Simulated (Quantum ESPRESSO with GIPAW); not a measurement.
# KCHO₂: ¹³C shift tensor and powder pattern

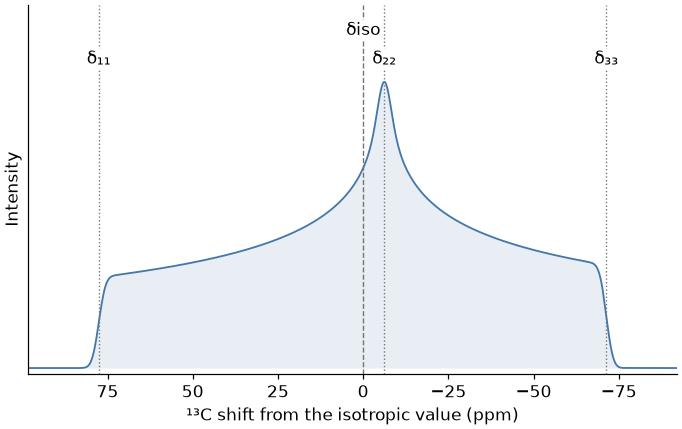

KCHO₂ (space group Cmcm, No. 63). Shieldings were computed by the GIPAW method with PBEsol in Quantum ESPRESSO, after the atoms had been relaxed in the given cell. The plot shows what the C site would give in a powder that doesn't spin, from the shielding tensor alone; couplings to other nuclei are left out, and 3.7 ppm of broadening is added. No reference line is used, so all values count from the isotropic shift.

Each C atom has two O and one H at 1.12 to 1.26 Å. The pattern begins at δ₁₁ = 77.6 ppm, peaks at δ₂₂ = −6.2 ppm and ends at δ₃₃ = −71.3 ppm: the shifts with the field along each of the tensor's own axes. The span is 148.9 ppm and the skew −0.13. Fast spinning at the magic angle would gather all this into one line at zero, the mean of the three. The most shielded direction (δ₃₃) stands at right angles to the plane of the three H and O neighbours. The run says nothing on whether this crystal structure is the stable one.

Measured cost of this study's runs, whether or not they are used above (PBEsol, KHCO2, 10 atoms, k-mesh 4×4×3, cutoff 55 Ry), all on 4 MPI ranks of Arm Neoverse V2, shared host:

| program | run | wall time |
| --- | --- | --- |
| Quantum ESPRESSO's pw.x | SCF | 69 s |
| Quantum ESPRESSO's gipaw.x | NMR shieldings | 6.8 min |

Each time is that of one step. Some steps read the files of earlier runs, which need not all be listed here.

[This study's Quantum ESPRESSO runs used a patched development version (8.0dev).]
